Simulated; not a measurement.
# LiPtF6: parallel and opposed starts

Wanted: the moments of LiPtF6 and the energy of each order that was tried.

Program: an electronic-structure code. Level of theory: LDA with U = 1.5 eV on Pt d; plane-wave spin-polarised DFT, collinear, default PAW files, self-consistent single point. Results are calculated unless marked as measured.

### Step 1. Set-up

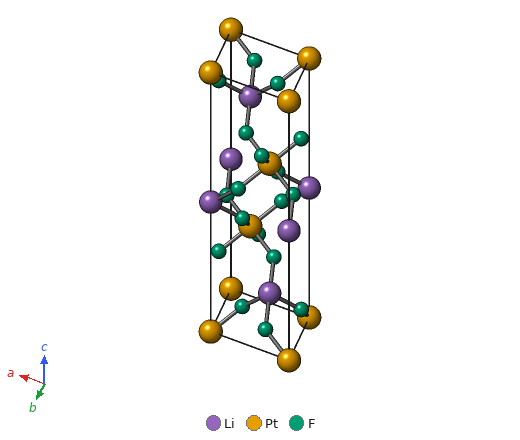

The starting structure, seen from a free direction (lithium purple, platinum orange, fluorine teal). This picture shows the conventional cell, with its axes. Bonds to atoms that aren't drawn are left out. Some periodic images of atoms are drawn too.

### Step 2. Run 1 (ferro +)

The first start has every moment pointing the same way.

File input.yaml:

```yaml
crystal:
  lattice:
    - [2.4600153177, 1.4202905059, 4.4993578385]
    - [-2.4600153177, 1.4202905059, 4.4993578385]
    - [0.0, -2.8405810118, 4.4993578385]
  atoms:
    - { symbol: Li, position: [0.5, 0.5, 0.5] }
    - { symbol: Pt, position: [0.0, 0.0, 0.0], spin: 1.0 }
    - { symbol: F, position: [0.38761619, 0.1005187, 0.75841737] }
    - { symbol: F, position: [0.75841737, 0.38761619, 0.1005187] }
    - { symbol: F, position: [0.1005187, 0.75841737, 0.38761619] }
    - { symbol: F, position: [0.61238381, 0.8994813, 0.24158263] }
    - { symbol: F, position: [0.24158263, 0.61238381, 0.8994813] }
    - { symbol: F, position: [0.8994813, 0.24158263, 0.61238381] }
magnetization:
  spin_polarized: true
kpoints:
  mp_grid: { grid: [8, 8, 8] }
hamiltonian:
  xc: lda
  hubbard:
    sites: [{ species: Pt, l: d, u_eff: 1.5 }]
    projectors: ortho-atomic
scf:
  occupations: { method: fermi_dirac, width: 0.02 }
checkpoint:
  write: ground.run
  compress: false
  write_wavefunctions: false
  write_every: 100000
```

Started as:

```bash
$ dft run input.yaml --threads 4 --pin off --max-ram 8192MiB --backend cpu --events-out ev --progress --plain --runs-dir out
```

Numbers of over 12 decimals in the logs are rounded to 6 here.

The program printed:

```text
Engine: dft, aarch64-unknown-linux-gnu
Pseudopotentials: kind: paw
Pseudopotential: Li, paw, valence charge 3, recommended cutoff 420 eV (normal), Li.paw
Pseudopotential: Pt, paw, valence charge 18, recommended cutoff 420 eV (normal), Pt.paw
Pseudopotential: F, paw, valence charge 7, recommended cutoff 420 eV (normal), F.paw
Functional definition: SPW92
  exchange = slater_x
  correlation = pw_c
Crystal: 8 atoms, lattice volume = 94.323 Å³
Basis set: ecut = 420 eV, 1857 PW (Γ)
Bands: 40, of which v1, the nominal top of the filled ones, is band 32 counted from 1 (31 counted from 0)
Symmetry: 6 space group operations
Space group: R-3 (ITA 148), of the structure as read, at distance tolerance 4.6e-5 Å
Magnetic group: BNS 148.17 (UNI 1247), of the structure as read, at distance tolerance 4.6e-5 Å
k-points: 90 of 512
Non-local potential: Li, projectors of the file, l = 0: 3, l = 1: 2, l = 2: 1
Non-local potential: Pt, projectors of the file, l = 0: 3, l = 1: 2, l = 2: 2, l = 3: 1
Non-local potential: F, projectors of the file, l = 0: 2, l = 1: 2, l = 2: 1
PAW form: soft (Blöchl's): semilocal exchange-correlation on the pseudo side does not see the compensation charge
PAW frozen core: Pt, regenerated for the run's functional, and the local potential with it (the file was generated under x = pbe(κ = 0.804, μ = 0.219515), c = pbe(β = 0.066725))
PAW frozen core: F, regenerated for the run's functional, and the local potential with it (the file was generated under x = pbe(κ = 0.804, μ = 0.219515), c = pbe(β = 0.066725))
PAW one-centre angular grid: Li, 110 points (default); XC on 64 Gauss nodes
PAW one-centre angular grid: Pt, 590 points (default); XC on 64 Gauss nodes
PAW one-centre angular grid: F, 110 points (default); XC on 64 Gauss nodes
Initial density: superposition of atomic densities (chi_scale 0.1, normalization cell, long waves kept (reshape's long-wave potential 0.12 eV rms))
Starting moments: Σ|m| = 1 μB on 1 of 8 sites
Initial wavefunctions: pseudopotential atomic-orbital guess
Functional: x = slater, c = lda
SCF iter   1: F=—  HF=-17206.452702 eV  |F-HF|=—  |Δ(HF+E_count)|=         —  Δρ=7.51e-2 (↑5.31e-2 ↓7.51e-2)  dr2=9.61e0  dr2_m=3.66e-1  M=0.676 μB ∫|m|=0.704 μB  β_m=0.30  ethr=3.10e-3  ⟨swp⟩=6.1  Hψ=28913  notcnv=0
preconditioner: auto → Kerker (q_TF=auto, 2.551 Å⁻¹)  [metal: Δε(μ)=0.004 eV  Ē_g=16.423 eV  σ=0.020 eV  W_gap=0.04  n_scr=20 (ndim 8)  ℏωp=27.8 eV  f_vac=0.070  D(μ)=6.47/eV (n_scr^D=64)]
spin=Collinear: Kerker preconditioning applied to the charge; magnetization (m = ρ↑ − ρ↓) channel mixes plain (no charge-response kernel on spin).
SCF iter   2: F=—  HF=-17204.924347 eV  |F-HF|=—  |Δ(HF+E_count)|=    1.53e0  Δρ=3.61e-2 (↑3.26e-2 ↓3.61e-2)  dr2=1.50e0  dr2_m=1.50e-1  M=0.940 μB ∫|m|=0.956 μB  β_m=0.30  ethr=3.10e-3  ⟨swp⟩=2.4  Hψ=13670  notcnv=0  defer=505
SCF iter   3: F=—  HF=-17204.824948 eV  |F-HF|=—  |Δ(HF+E_count)|=   9.94e-2  Δρ=2.14e-2 (↑2.14e-2 ↓1.52e-2)  dr2=3.36e-1  dr2_m=6.62e-2  M=0.997 μB ∫|m|=1.009 μB  β_m=0.30  ethr=2.39e-3  ⟨swp⟩=2.0  Hψ=9640  notcnv=0  defer=500
SCF iter   4: F=—  HF=-17204.894134 eV  |F-HF|=—  |Δ(HF+E_count)|=   6.92e-2  Δρ=7.63e-3 (↑7.61e-3 ↓7.63e-3)  dr2=7.65e-2  dr2_m=3.58e-2  M=0.998 μB ∫|m|=1.009 μB  β_m=0.30  ethr=5.33e-4  ⟨swp⟩=2.0  Hψ=13414  notcnv=0  defer=500
SCF iter   5: F=—  HF=-17204.930535 eV  |F-HF|=—  |Δ(HF+E_count)|=   3.64e-2  Δρ=5.69e-3 (↑5.37e-3 ↓5.69e-3)  dr2=3.77e-2  dr2_m=2.13e-2  M=0.999 μB ∫|m|=1.009 μB  β_m=0.30  ethr=1.21e-4  ⟨swp⟩=2.0  Hψ=7646  notcnv=0  defer=500
SCF iter   6: F=—  HF=-17204.943367 eV  |F-HF|=—  |Δ(HF+E_count)|=   1.28e-2  Δρ=5.21e-3 (↑3.51e-3 ↓5.21e-3)  dr2=1.08e-2  dr2_m=1.33e-2  M=0.999 μB ∫|m|=1.010 μB  β_m=0.30  ethr=5.98e-5  ⟨swp⟩=2.5  Hψ=12777  notcnv=0  defer=500
SCF iter   7: F=—  HF=-17204.958113 eV  |F-HF|=—  |Δ(HF+E_count)|=   1.47e-2  Δρ=4.30e-3 (↑4.30e-3 ↓1.82e-3)  dr2=1.23e-2  dr2_m=6.76e-3  M=0.999 μB ∫|m|=1.011 μB  β_m=1.00  ethr=1.72e-5  ⟨swp⟩=2.0  Hψ=13220  notcnv=0  defer=500
SCF iter   8: F=—  HF=-17204.963329 eV  |F-HF|=—  |Δ(HF+E_count)|=   5.22e-3  Δρ=7.91e-4 (↑7.91e-4 ↓7.15e-4)  dr2=4.46e-4  dr2_m=3.11e-4  M=0.999 μB ∫|m|=1.014 μB  β_m=0.30  ethr=1.72e-5  ⟨swp⟩=2.5  Hψ=12236  notcnv=0  defer=502
SCF iter   9: F=—  HF=-17204.966874 eV  |F-HF|=—  |Δ(HF+E_count)|=   3.55e-3  Δρ=5.83e-4 (↑5.83e-4 ↓5.77e-4)  dr2=9.26e-5  dr2_m=2.62e-4  M=0.999 μB ∫|m|=1.014 μB  β_m=0.30  ethr=7.07e-7  ⟨swp⟩=2.0  Hψ=12338  notcnv=0  defer=502
Mixer restart at iter 9: flushing history
spin-set hold released at iteration 9 (site moments contracting): the magnetisation degrees of freedom join the quasi-Newton model from the next iteration; the mixer history was flushed
[...]
SCF iter  14: F=—  HF=-17204.970663 eV  |F-HF|=—  |Δ(HF+E_count)|=   3.29e-7  Δρ=1.34e-5 (↑7.55e-6 ↓1.34e-5)  dr2=5.65e-7  dr2_m=1.79e-8  M=0.999 μB ∫|m|=1.016 μB  β_m=0.95  ethr=3.04e-9  ⟨swp⟩=2.0  Hψ=10367  notcnv=0  defer=502
iter 15 did not close the SCF: its close was put off for a magnetic moment that had not settled (scf_convergence_deferred on its scf_iter line)
SCF iter  15: F=-17204.970662 eV  HF=-17204.970662 eV  |F-HF|=3.91e-8  |Δ(HF+E_count)|=   1.06e-7  Δρ=3.85e-6 (↑2.93e-6 ↓3.85e-6)  dr2=8.81e-8  dr2_m=1.60e-9  M=0.999 μB ∫|m|=1.016 μB  β_m=0.97  ethr=1.59e-10  ⟨swp⟩=1.0  Hψ=16276  notcnv=0
SCF iter  16: F=-17204.970662 eV  HF=-17204.970662 eV  |F-HF|=2.27e-9  |Δ(HF+E_count)|=   2.01e-8  Δρ=1.48e-6 (↑7.95e-7 ↓1.48e-6)  dr2=6.23e-9  dr2_m=3.80e-10  M=0.999 μB ∫|m|=1.016 μB  ethr=1.40e-10  ⟨swp⟩=1.0  Hψ=20442  notcnv=0
SCF 1 converged in 16 iterations: F = -17204.970662 eV  dr2 = 6.23e-9
  greatest PAW one-centre occupation: 1.000 electrons in one spin orbital (limit 2), on the Li atom at site 0 (counted from 0), in its partial waves of l = 0
Initial density: read from a saved state, or passed on in memory by an earlier SCF of this step, an earlier step, the calling program or the single point that the run made first
Starting moments: Σ|m| = 1 μB on 1 of 8 sites; this step starts from the density that it was given
SCF iter   1: F=—  HF=-17204.713190 eV  |F-HF|=—  |Δ(HF+E_count)|=         —  Δρ=2.26e-2 (↑9.21e-6 ↓2.26e-2)  dr2=2.07e-1  dr2_m=1.10e-1  M=1.000 μB ∫|m|=1.027 μB  ethr=1.59e-6  ⟨swp⟩=1.0  Hψ=50851  notcnv=0
preconditioner: auto → Resta (q_TF=auto, 2.551 Å⁻¹)  ε∞=3.8  [insulator: Δε(μ)=0.241 eV  Ē_g=16.764 eV  σ=0.020 eV  W_gap=0.99  n_scr=20 (ndim 8)  ℏωp=27.8 eV  f_vac=0.121  D(μ)=0.00/eV (n_scr^D=0)  ε∞_Penn≈3.8]
spin=Collinear: Resta preconditioning applied to the charge; magnetization (m = ρ↑ − ρ↓) channel mixes plain (no charge-response kernel on spin).
SCF iter   2: F=—  HF=-17204.969809 eV  |F-HF|=—  |Δ(HF+E_count)|=         —  Δρ=2.00e-3 (↑1.34e-3 ↓2.00e-3)  dr2=3.10e-3  dr2_m=5.60e-4  M=1.000 μB ∫|m|=1.016 μB  ethr=1.59e-6  ⟨swp⟩=1.0  Hψ=26992  notcnv=0
preconditioner: auto → Kerker (q_TF=auto, 2.551 Å⁻¹)  [metal: Δε(μ)=0.006 eV  Ē_g=16.758 eV  σ=0.020 eV  W_gap=0.07  n_scr=20 (ndim 8)  ℏωp=27.8 eV  f_vac=0.121  D(μ)=5.35/eV (n_scr^D=58)]
spin=Collinear: Kerker preconditioning applied to the charge; magnetization (m = ρ↑ − ρ↓) channel mixes plain (no charge-response kernel on spin).
SCF iter   3: F=—  HF=-17204.970661 eV  |F-HF|=—  |Δ(HF+E_count)|=   8.53e-4  Δρ=2.24e-4 (↑3.69e-5 ↓2.24e-4)  dr2=2.12e-5  dr2_m=1.02e-5  M=0.999 μB ∫|m|=1.016 μB  ethr=1.59e-6  ⟨swp⟩=1.0  Hψ=17039  notcnv=0
SCF iter   4: F=—  HF=-17204.970662 eV  |F-HF|=—  |Δ(HF+E_count)|=   9.80e-7  Δρ=3.90e-6 (↑1.59e-6 ↓3.90e-6)  dr2=4.62e-9  dr2_m=4.04e-9  M=0.999 μB ∫|m|=1.016 μB  ethr=1.59e-10  ⟨swp⟩=2.0  Hψ=20220  notcnv=0
SCF iter   5: F=-17204.970662 eV  HF=-17204.970662 eV  |F-HF|=9.46e-11  |Δ(HF+E_count)|=   5.65e-9  Δρ=3.01e-7 (↑3.01e-7 ↓2.65e-7)  dr2=1.16e-10  dr2_m=5.49e-12  M=0.999 μB ∫|m|=1.016 μB  ethr=7.34e-12  ⟨swp⟩=1.0  Hψ=20694  notcnv=0
SCF iter   6: F=-17204.970662 eV  HF=-17204.970662 eV  |F-HF|=9.09e-11  |Δ(HF+E_count)|=  3.64e-12  Δρ=3.01e-7 (↑3.01e-7 ↓2.65e-7)  dr2=1.16e-10  dr2_m=5.51e-12  M=0.999 μB ∫|m|=1.016 μB  ethr=1.00e-12  ⟨swp⟩=1.0  Hψ=20920  notcnv=0
SCF 2 converged in 6 iterations: F = -17204.970662 eV  dr2 = 1.16e-10
an SCF from another whole filling of 1 corrected shell (2 electrons), with the run's symmetry operations kept, reached no lower state that the run goes on to. This is no proof of a minimum. Whole fillings of corrected shells: 1 of 1 tried, 0 with no close
SCF converged after 16 iterations
Magnetization: 0.9995 μB (31.9997 up, 31.0003 down)
Absolute magnetization: 1.0166 μB (∫|ρ↑−ρ↓|, with the PAW one-centre terms)
Spin contamination: 0.0003 ħ² per cell (⟨S²⟩ above its minimum at these occupations)
Per-site moments (μB) at R_I (Å): [(-4.883992890497392e-5, 0.818154), (0.310098, 0.786190), (0.091336, 0.786190), (0.091336, 0.786190), (0.091336, 0.786190), (0.091336, 0.786190), (0.091336, 0.786190), (0.091336, 0.786190)]
Free energy (F): -17204.970662 eV
Harris-Foulkes:  -17204.970662 eV  (|F-HF|=2.27e-9)
Internal energy: -17204.962968 eV  (E = F + TS)
E sigma→0 (E₀):  -17204.966815 eV
Entropy (-TS):   -0.007695 eV (-0.962 meV/atom)
Fermi energy:    2.665460 eV
--- Per-component energies (eV) ---
  E_band       = -827.285801
  E_kinetic    = 1873.252011
  E_local      = -6618.045605  (includes V_loc(G=0)·N_el)
  E_nonlocal   = 626.490791
  E_hartree    = 2454.259861
  E_xc         = -731.349489
  E_vxc        = -912.409750  (∫ρ·V_xc dr)
  E_hubbard    = 1.026736  (on-site DFT+U / exact-exchange correction)
  E_vhub       = -3.570995  (the Hubbard potential's part of the band-sum identity)
  E_paw        = -10316.310751  (= ΣΔE_a)
  E_vpaw       = -701.533161  (= ΣTr[D̂ρ^β])
  E_aug_tail   = 0.011922  (compensation charges beyond the density's cutoff)
  E_ewald      = -4495.441823
  E_core_change = 1.143380  (= ΣΔE_core)
  E_smearing   = -0.007695  (= −TS)
  E_closure    = 0.000000  (closes the sum)
  Σ components = -17204.970662   (vs F -17204.970662, Δ=0.00e0)
Occupation matrices written to <dir>
```

Wall time 68 s (4 threads of Arm Neoverse V1, shared host); peak memory 1.7 GiB; 4.5 min of CPU time.

In the SCF lines HF is the Harris–Foulkes energy and dr2 the Hartree energy of the density residual, in eV; the loop may stop once dr2 is under the threshold and the program's other checks hold. Hψ counts applications of the Hamiltonian.

Site moment by atom:

| atom | site moment (μB) |
| --- | --- |
| Li1 | 0.000 |
| Pt2 | 0.310 |
| F3 | 0.091 |
| F4 | 0.091 |
| F5 | 0.091 |
| F6 | 0.091 |
| F7 | 0.091 |
| F8 | 0.091 |

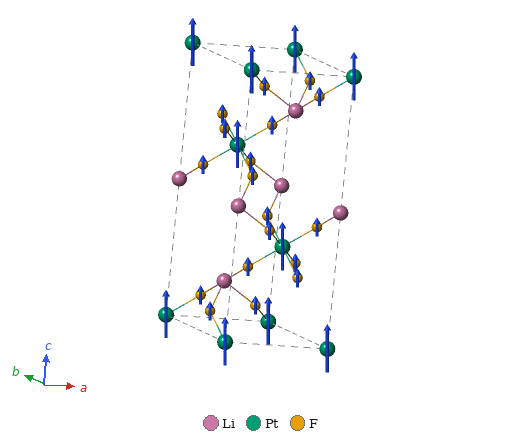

Site moment as arrows, the longest 0.310 μB. Up and down stand for the sign. Arrows give size and sign along the axis of quantisation, drawn up and down the page. Each arrow also spans its atom, so small moments look longer than they are. Bonds to atoms that aren't drawn are left out. Some periodic images of atoms are drawn too.

The run ends ferromagnetic, with moments up to 0.310 μB.

### Step 3. Start 2: antiferro q=(0,1/2,1/2) +−

Wavevectors q are in fractions of the reciprocal vectors of the first cell as typed.

Now an order with opposed moments, at the same cutoff and smearing.

The shells start from the occupation matrices of the lowest run so far, in the hope that the orders share one orbital state.

This order needs a doubled cell of 16 atoms.

File input.yaml:

```yaml
crystal:
  lattice:
    - [2.4600153177, 1.4202905059, 4.4993578385]
    - [-4.9200306354, 2.8405810118, 8.998715677]
    - [-2.4600153177, -1.4202905059, 8.998715677]
  atoms:
    - { symbol: Li, position: [0.5, 0.0, 0.5] }
    - { symbol: Li, position: [0.5, 0.5, 0.5] }
    - { symbol: Pt, position: [0.0, 0.0, 0.0], spin: 1.0 }
    - { symbol: Pt, position: [0.0, 0.5, 0.0], spin: -1.0 }
    - { symbol: F, position: [0.38761619, 0.671050665, 0.75841737] }
    - { symbol: F, position: [0.38761619, 0.171050665, 0.75841737] }
    - { symbol: F, position: [0.75841737, 0.143548745, 0.1005187] }
    - { symbol: F, position: [0.75841737, 0.643548745, 0.1005187] }
    - { symbol: F, position: [0.1005187, 0.18540059, 0.38761619] }
    - { symbol: F, position: [0.1005187, 0.68540059, 0.38761619] }
    - { symbol: F, position: [0.61238381, 0.328949335, 0.24158263] }
    - { symbol: F, position: [0.61238381, 0.828949335, 0.24158263] }
    - { symbol: F, position: [0.24158263, 0.856451255, 0.8994813] }
    - { symbol: F, position: [0.24158263, 0.356451255, 0.8994813] }
    - { symbol: F, position: [0.8994813, 0.81459941, 0.61238381] }
    - { symbol: F, position: [0.8994813, 0.31459941, 0.61238381] }
magnetization:
  spin_polarized: true
kpoints:
  mp_grid: { grid: [8, 4, 8] }
hamiltonian:
  xc: lda
  hubbard:
    occupation_matrices:
      a1_more:
        matrix:
          - [0.9891, 0.0, 0.0, 0.0, 0.0]
          - [0.0, 0.6531, 0.0, -0.2344, -0.0413]
          - [0.0, 0.0, 0.6531, -0.0413, 0.2344]
          - [0.0, -0.2344, -0.0413, 0.8221, 0.0]
          - [0.0, -0.0413, 0.2344, 0.0, 0.8221]
      a1_less:
        matrix:
          - [0.8004, 0.0, 0.0, 0.0, 0.0]
          - [0.0, 0.619, 0.0, -0.1954, -0.0297]
          - [0.0, 0.0, 0.619, -0.0297, 0.1954]
          - [0.0, -0.1954, -0.0297, 0.7606, 0.0]
          - [0.0, -0.0297, 0.1954, 0.0, 0.7606]
    sites:
      - { site: 2, l: d, u_eff: 1.5, starting_ns: [{ spin: up, occupation_matrix: a1_more }, { spin: down, occupation_matrix: a1_less }] }
      - { site: 3, l: d, u_eff: 1.5, starting_ns: [{ spin: up, occupation_matrix: a1_less }, { spin: down, occupation_matrix: a1_more }] }
    projectors: ortho-atomic
scf:
  occupations: { method: fermi_dirac, width: 0.02 }
  lower_state_search: "off"
checkpoint:
  write: ground.run
  compress: false
  write_wavefunctions: false
  write_every: 100000
```

The program printed:

```text
basis.fft_grid_basis auto: the FFT boxes are laid along the combinations [[1, 0, 0], [0, 1, -1], [-1, 0, 1]] of the cell's own vectors, 5.321, 4.920 and 7.247 Å long. The dense box has 36×36×50 points. Along the cell's own vectors, as sized, it would have 36×72×64, 2.56 times as many. basis.fft_grid_basis: typed keeps the cell's own vectors: state it where this run's energies or levels are differenced outside the engine with another run's, or held beside a run that keeps those vectors.
[...]
Crystal: 16 atoms, lattice volume = 188.646 Å³
Basis set: ecut = 420 eV, 3689 PW (Γ), FFT grids on a1, a2−a3, −a1+a3
Bands: 80, of which v1, the nominal top of the filled ones, is band 63 counted from 1 (62 counted from 0)
Symmetry: 2 space group operations
[...]
k-points: 132 of 256
[...]
Starting moments: Σ|m| = 2 μB on 2 of 16 sites
Starting magnetic order: antiferromagnet; a translation exchanges its spin sublattices: spin-degenerate at every k-point
[...]
SCF iter   1: F=—  HF=-34413.450358 eV  |F-HF|=—  |Δ(HF+E_count)|=         —  Δρ=6.32e-2 (↑6.32e-2 ↓6.32e-2)  dr2=1.66e1  dr2_m=7.81e-1  M=0.000 μB ∫|m|=0.895 μB  β_m=0.30  ethr=3.10e-3  ⟨swp⟩=6.0  Hψ=39137  notcnv=0  defer=231
[...]
SCF iter  20: F=-34409.898709 eV  HF=-34409.898709 eV  |F-HF|=2.24e-9  |Δ(HF+E_count)|=   1.25e-9  Δρ=1.06e-6 (↑1.06e-6 ↓1.06e-6)  dr2=3.35e-9  dr2_m=6.07e-10  M=0.000 μB ∫|m|=1.340 μB  ethr=1.44e-11  ⟨swp⟩=1.0  Hψ=26913  notcnv=0
SCF 1 converged in 20 iterations: F = -34409.898709 eV  dr2 = 3.35e-9
[...]
SCF converged after 20 iterations
Magnetization: 0.0000 μB (63.0000 up, 63.0000 down)
Absolute magnetization: 1.3410 μB (∫|ρ↑−ρ↓|, with the PAW one-centre terms)
[...]
Per-site moments (μB) at R_I (Å): [(0.000168739, 0.818154), (-0.000168739, 0.818154), (0.220230, 0.786190), (-0.220230, 0.786190), (-0.064084, 0.786190), (0.064084, 0.786190), (0.037450, 0.786190), (-0.037450, 0.786190), (-0.065429, 0.786190), (0.065429, 0.786190), (-0.064084, 0.786190), (0.064084, 0.786190), (0.037450, 0.786190), (-0.037450, 0.786190), (-0.065429, 0.786190), (0.065429, 0.786190)]
Free energy (F): -34409.898709 eV
[...]
Internal energy: -34409.877005 eV  (E = F + TS)
E sigma→0 (E₀):  -34409.887857 eV
Entropy (-TS):   -0.021705 eV (-1.357 meV/atom)
Fermi energy:    2.641521 eV
[...]
--- Specified on-site occupations, and those of the state reported ---
  electrons in the specified blocks: 14.9982 specified, 15.0027 found
  site 3 (l=d) ↑: largest change of an orbital's occupation 0.0511; electrons 3.5596 specified, 3.6161 found; spectral distance 0.0595
  site 2 (l=d) ↓: largest change of an orbital's occupation 0.0511; electrons 3.5596 specified, 3.6161 found; spectral distance 0.0595
[...]
Occupation matrices written to <dir>
```

The job ended after 62 s (4 threads; peak memory 2.7 GiB).

Site moment by atom:

| atom | site moment (μB) |
| --- | --- |
| Li1 | 0.000 |
| Li2 | 0.000 |
| Pt3 | 0.220 |
| Pt4 | -0.220 |
| F5 | -0.064 |
| F6 | 0.064 |
| F7 | 0.037 |
| F8 | -0.037 |
| F9 | -0.065 |
| F10 | 0.065 |
| F11 | -0.064 |
| F12 | 0.064 |
| F13 | 0.037 |
| F14 | -0.037 |
| F15 | -0.065 |
| F16 | 0.065 |

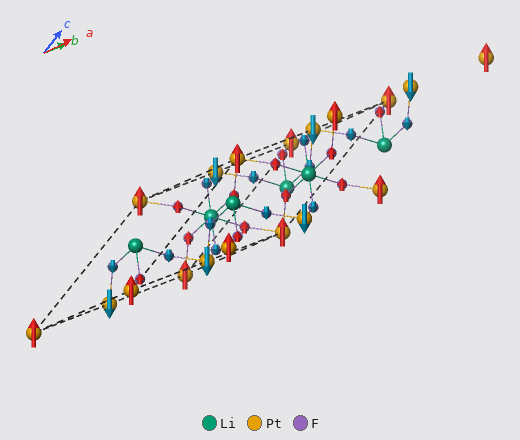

Site moment as arrows, the longest 0.220 μB. Up and down stand for the sign. Arrows give size and sign along the axis of quantisation, drawn up and down the page. Each arrow also spans its atom, so small moments look longer than they are. The two directions have two colours. Bonds to atoms that aren't drawn are left out. 2×1×1 cells are drawn. Some periodic images of atoms are drawn too.

The run ends antiferromagnetic, with moments up to 0.220 μB, 2.66 meV an atom above the first run in free energy.

[end of part 1 of 2]

[Logs and program files are shortened in this print: banners, set-up blocks, solver, clock and traceback lines can be left out without a mark of their own.]

[Logs are printed without paths, hosts, clocks, repeated set-up lines and the standing remarks that a program may print on its own settings, such as how far it seeks lower states.]

[Hosts, paths, dates, database ids (printed as entryN), source tags and the programs' standing remarks are cut or masked in the printed files.]

[Where a cell is said to come from a database of computed structures, the database is the Materials Project.]
